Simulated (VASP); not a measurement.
# Native point defects of MoS2, part 6 of 23

Aim: formation energies of the vacancies and antisites of MoS2, in the two limits of its composition. The start is a cell from a database of measured crystal structures.

VASP 6.6.1, plane waves and PAW; the level of theory is named at each step.

So far. Step 6 (Reference Mo): The run ended after 3 ionic steps, 0.000 eV below its first step, once forces and stress met EDIFFG = -0.02. Step 6 (Reference Mo): Energy at zero smearing: -10.96007 eV.

The database entry behind the starting cell differs from later determinations by our own check (about 0.3 % long), so it need not match the best structure at ambient conditions.

### Step 7. Relaxing the atoms

This step: PBE; plane waves and PAW (S) (VASP 6.6.1).

System of this step: S8. The cell holds 8 atoms: 8 S. Cell: a = 14.000 Å, b = 14.500 Å, c = 11.000 Å, α = 90.0°, β = 90.0°, γ = 90.0°. Vacuum lies along a, b and c.

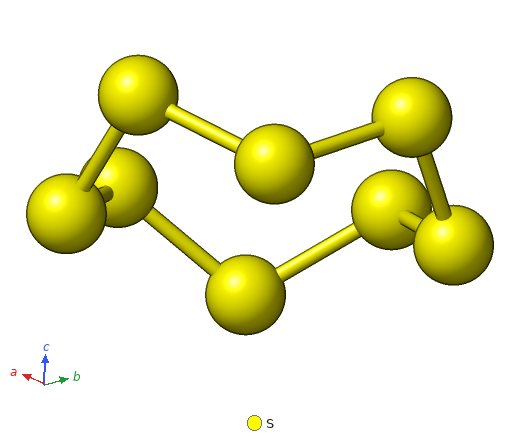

The cell of this step (sulfur yellow).

The reference for S is the S8 molecule, relaxed in a box at the cutoff of the large cell.

Input file INCAR:

```
SYSTEM = S
PREC = Normal
ENCUT = 300
EDIFF = 1E-05
NELM = 120
ISMEAR = 0
SIGMA = 0.01
LREAL = Auto
ALGO = Fast
GGA = PE
NBANDS = 32
LORBIT = 11
LWAVE = .FALSE.
LCHARG = .FALSE.
NCORE = 8
LASPH = .TRUE.
IBRION = 2
NSW = 30
ISIF = 2
EDIFFG = -0.03
POTIM = 0.4
MAXMIX = 40
ISYM = 0
```

Input file POSCAR:

```
S
1.0
   14.0000000000      0.0000000000      0.0000000000
    0.0000000000     14.5000000000      0.0000000000
    0.0000000000      0.0000000000     11.0000000000
S
8
Direct
    0.6692857100      0.5000000000      0.5454545500
    0.6197030800      0.6155753800      0.4545454500
    0.5000000000      0.6634482800      0.5454545500
    0.3802969200      0.6155753800      0.4545454500
    0.3307142900      0.5000000000      0.5454545500
    0.3802969200      0.3844246200      0.4545454500
    0.5000000000      0.3365517200      0.5454545500
    0.6197030800      0.3844246200      0.4545454500
```

Input file KPOINTS:

```
Automatic mesh
0
Gamma
1 1 1
0 0 0
```

Potentials, in the order of the species: S (PBE family, release 64).

Command:

```sh
mpirun -np 8 vasp_gam
```

What it wrote:

```text
[banner, memory and clock lines left out]
running    8 mpi-ranks, on    1 nodes
 distrk:  each k-point on    8 cores,    1 groups
 distr:  one band on    8 cores,    1 groups

 POSCAR found type information on POSCAR S
 POSCAR found :  1 types and       8 ions
 [... a notice as in an earlier step ...]

 [... a notice as in an earlier step ...]

 LDA part: xc-table for (Slater+PW92), standard interpolation
 POSCAR, INCAR and KPOINTS ok, starting setup
 FFT: planning ... GRIDC
 FFT: planning ... GRID_SOFT
 FFT: planning ... GRID
 WAVECAR not read
 entering main loop
       N       E                     dE             d eps       ncg     rms          rms(c)
DAV:   1     0.379431648953E+03    0.37943E+03   -0.10527E+04    80   0.624E+02
DAV:   2     0.764835121049E+02   -0.30295E+03   -0.28868E+03   120   0.130E+02
DAV:   3    -0.260380898683E+02   -0.10252E+03   -0.10207E+03    88   0.862E+01
DAV:   4    -0.331214503503E+02   -0.70834E+01   -0.69824E+01    80   0.276E+01
DAV:   5    -0.332386392824E+02   -0.11719E+00   -0.11573E+00    88   0.383E+00    0.301E+01
RMM:   6    -0.330235145355E+02    0.21512E+00   -0.12021E-01    64   0.155E+00    0.180E+01
RMM:   7    -0.329293025484E+02    0.94212E-01   -0.34443E-01    64   0.248E+00    0.483E-01
RMM:   8    -0.329329439139E+02   -0.36414E-02   -0.40833E-02    69   0.100E+00    0.350E-01
RMM:   9    -0.329345851908E+02   -0.16413E-02   -0.87443E-03    68   0.421E-01    0.621E-02
RMM:  10    -0.329353205505E+02   -0.73536E-03   -0.20336E-03    82   0.199E-01    0.125E-01
RMM:  11    -0.329365441520E+02   -0.12236E-02   -0.28066E-04    64   0.634E-02    0.707E-02
RMM:  12    -0.329372269566E+02   -0.68280E-03   -0.16117E-04    58   0.439E-02    0.568E-02
RMM:  13    -0.329381891350E+02   -0.96218E-03   -0.32791E-04    58   0.487E-02    0.355E-02
RMM:  14    -0.329382653264E+02   -0.76191E-04   -0.30238E-05    46   0.211E-02    0.290E-02
RMM:  15    -0.329387465930E+02   -0.48127E-03   -0.29864E-05    47   0.164E-02    0.440E-03
RMM:  16    -0.329388060509E+02   -0.59458E-04   -0.18713E-05    41   0.104E-02    0.583E-03
RMM:  17    -0.329390161711E+02   -0.21012E-03   -0.15632E-05    37   0.104E-02    0.191E-03
RMM:  18    -0.329390415712E+02   -0.25400E-04   -0.28890E-06    28   0.547E-03    0.157E-03
RMM:  19    -0.329390695522E+02   -0.27981E-04   -0.23432E-06    27   0.490E-03    0.171E-03
RMM:  20    -0.329390853815E+02   -0.15829E-04   -0.16161E-06    26   0.449E-03    0.498E-04
RMM:  21    -0.329390916942E+02   -0.63127E-05   -0.98024E-07    25   0.393E-03
   1 F= -.32939092E+02 E0= -.32939092E+02  d E =-.329391E+02
 curvature:   0.00 expect dE= 0.000E+00 dE for cont linesearch  0.000E+00
 trial: gam= 0.00000 g(F)=  0.255E-01 g(S)=  0.000E+00 ort = 0.000E+00 (trialstep = 0.100E+01)
 search vector abs. value=  0.255E-01
 bond charge predicted
       N       E                     dE             d eps       ncg     rms          rms(c)
DAV:   1    -0.329472846011E+02   -0.81992E-02   -0.10489E+00    80   0.424E+00    0.103E+00
RMM:   2    -0.329495799147E+02   -0.22953E-02   -0.58414E-02    64   0.121E+00    0.796E-01
RMM:   3    -0.329525103689E+02   -0.29305E-02   -0.14700E-02    65   0.603E-01    0.208E-01
RMM:   4    -0.329518399692E+02    0.67040E-03   -0.25480E-03    71   0.269E-01    0.177E-01
RMM:   5    -0.329520690027E+02   -0.22903E-03   -0.72782E-04    64   0.134E-01    0.594E-02
RMM:   6    -0.329521585133E+02   -0.89511E-04   -0.18118E-04    66   0.691E-02    0.400E-02
RMM:   7    -0.329526355323E+02   -0.47702E-03   -0.13289E-04    60   0.480E-02    0.386E-02
RMM:   8    -0.329526271257E+02    0.84067E-05   -0.21994E-05    41   0.234E-02
   2 F= -.32952627E+02 E0= -.32952627E+02  d E =-.135354E-01
[...]
3 F= -.32952842E+02 E0= -.32952842E+02  d E =-.137501E-01
[...]
4 F= -.32954007E+02 E0= -.32954007E+02  d E =-.116492E-02
 ZBRENT: can't locate minimum, use default step
 trial-energy change:   -0.001165  1 .order   -0.001194   -0.001333   -0.001056
 step:   4.0524(harm=  4.8676)  dis= 0.01006  next Energy=   -32.956044 (dE=-0.320E-02)
 bond charge predicted
       N       E                     dE             d eps       ncg     rms          rms(c)
DAV:   1    -0.329529171956E+02    0.10811E-02   -0.56904E-01    64   0.300E+00    0.390E-01
RMM:   2    -0.329549302289E+02   -0.20130E-02   -0.26018E-02    64   0.815E-01    0.188E-01
RMM:   3    -0.329556203426E+02   -0.69011E-03   -0.61655E-03    65   0.406E-01    0.620E-02
RMM:   4    -0.329557867396E+02   -0.16640E-03   -0.17249E-03    80   0.188E-01    0.974E-02
RMM:   5    -0.329557898400E+02   -0.31004E-05   -0.93139E-05    58   0.476E-02
   5 F= -.32955790E+02 E0= -.32955790E+02  d E =-.294805E-02
 curvature:  -2.43 expect dE=-0.640E-04 dE for cont linesearch -0.277E-04
 trial: gam=-0.06375 g(F)=  0.264E-04 g(S)=  0.000E+00 ort = 0.125E-03 (trialstep = 0.162E+01)
 search vector abs. value=  0.160E-04
 reached required accuracy - stopping structural energy minimisation
```

Wall time 9.8 s (8 MPI ranks of Intel Xeon 6975P-C (Granite Rapids), shared host); peak memory 1.2 GiB; 62 s of CPU time.

From OUTCAR (step 7):

```text
   k-points           NKPTS =      1   k-points in BZ     NKDIM =      1   number of bands    NBANDS=     32

   ENCUT  =  300.0 eV  22.05 Ry    4.70 a.u.  19.77 20.48 15.53*2*pi/ulx,y,z

   NELECT =      48.0000    total number of electrons

 E-fermi :  -5.7126

 k-point     1 :       0.0000    0.0000    0.0000
  band No.  band energies     occupation
    ...
     20      -6.1395      2.00000
     21      -6.1374      2.00000
     22      -5.8942      2.00000
     23      -5.8937      2.00000
     24      -5.7621      2.00000
     25      -2.4294      0.00000
     26      -2.4261      0.00000
     27      -2.0821      0.00000
     28      -1.2074      0.00000
     29      -1.2073      0.00000
    ...

  Total       -0.4972007     -0.4686521     -0.5838116     -0.0000788      0.0001785     -0.0001726
  in kB       -0.3567415     -0.3362578     -0.4188848     -0.0000566      0.0001281     -0.0001238
  external PRESSURE =      -0.3706280 kB  Pullay stress =       0.0000000 kB

 POSITION                                       TOTAL-FORCE (eV/Angst)
 -----------------------------------------------------------------------------------
      9.37904      7.24999      5.98514         0.008245      0.000165      0.002704
      8.68205      8.93132      5.01513         0.001475      0.006696      0.004413
      7.00001      9.62876      5.98460        -0.000115      0.000434     -0.011407
      5.31794      8.93131      5.01513        -0.001322      0.006836      0.004376
      4.62096      7.25000      5.98514        -0.008281     -0.000123      0.002724
      5.31794      5.56869      5.01512        -0.001312     -0.006804      0.004380
      7.00001      4.87124      5.98461        -0.000128     -0.000379     -0.011512
      8.68206      5.56869      5.01513         0.001436     -0.006826      0.004322
 -----------------------------------------------------------------------------------
    total drift:                               -0.000031      0.000081     -0.001235

  FREE ENERGIE OF THE ION-ELECTRON SYSTEM (eV)
  ---------------------------------------------------
  free  energy   TOTEN  =       -32.9557898400 eV

  energy  without entropy=      -32.9557898400  energy(sigma->0) =      -32.95578984

[... 1 part as in an earlier step ...]

[... 7 further parts left out ...]
```

CONTCAR:

```
S
   1.00000000000000
    14.0000000000000000    0.0000000000000000    0.0000000000000000
     0.0000000000000000   14.5000000000000000    0.0000000000000000
     0.0000000000000000    0.0000000000000000   11.0000000000000000
  S
     8
Direct
     0.6699312794003985    0.4999995531841746    0.5441037981952476
     0.6201465121334279    0.6159531800335659    0.4559207420987825
     0.5000004562220497    0.6640522031792416    0.5440548648412314
     0.3798525405082990    0.6159523667182742    0.4559206900124405
     0.3300687152559252    0.4999997432433189    0.5441034242094721
     0.3798528986908463    0.3840473065252511    0.4559204541638485
     0.5000004265220215    0.3359477821014256    0.5440550163844649
     0.6201471712670321    0.3840478650147481    0.4559210100945125
```

The steps of the relaxation:

```
step  energy less that of the first step (eV)  largest force (eV/Å)
   1                                   0.0000                0.2925
   2                                  -0.0135                0.0659
   3                                  -0.0137                0.0664
   4                                  -0.0149                0.0530
   5                                  -0.0167                0.0115
```

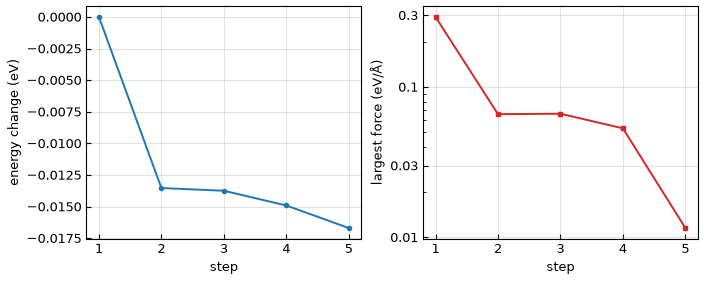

Energy and largest force along the relaxation.

The atoms that moved most (Å):

```
atom      dx      dy      dz  length
  S3   0.000   0.009  -0.015   0.018
  S7   0.000  -0.009  -0.015   0.018
  S5  -0.009   0.000  -0.015   0.017
  S1   0.009   0.000  -0.015   0.017
  S8   0.006  -0.005   0.015   0.017
  S4  -0.006   0.005   0.015   0.017
  S2   0.006   0.005   0.015   0.017
  S6  -0.006  -0.005   0.015   0.017
```

The relaxed structure:

```xyz
8
Lattice="14.0000 0.0000 0.0000 0.0000 14.5000 0.0000 0.0000 0.0000 11.0000" Properties=species:S:1:pos:R:3
S     9.3790    7.2500    5.9851
S     8.6821    8.9313    5.0151
S     7.0000    9.6288    5.9846
S     5.3179    8.9313    5.0151
S     4.6210    7.2500    5.9851
S     5.3179    5.5687    5.0151
S     7.0000    4.8712    5.9846
S     8.6821    5.5687    5.0151
```

This step gave:

```
electronic cycles                                     : 47
electrons                                             : 48
free energy (TOTEN)                                   : -32.96 eV
gap between the highest filled and lowest empty level : 3.333 eV
```

The run ended after 5 ionic steps, 0.017 eV below its first step, once the forces on the free atoms met EDIFFG = -0.03.

Energy at zero smearing: -32.95579 eV.

(Part 6 of 23 ends here.)

[Lines on the potential files, build, host, timing and source positions are cut from VASP's logs without a mark.]

[Logs are printed without paths, hosts, clocks, repeated set-up lines and the standing remarks that a program may print on its own settings, such as how far it seeks lower states.]

[Hosts, paths, dates, database ids (printed as entryN), source tags and the programs' standing remarks are cut or masked in the printed files.]

[Runs that stopped without an error message from VASP are left out.]

[In band tables of VASP the shares of atoms and orbitals are scaled to a sum of 1 inside the atoms' spheres.]
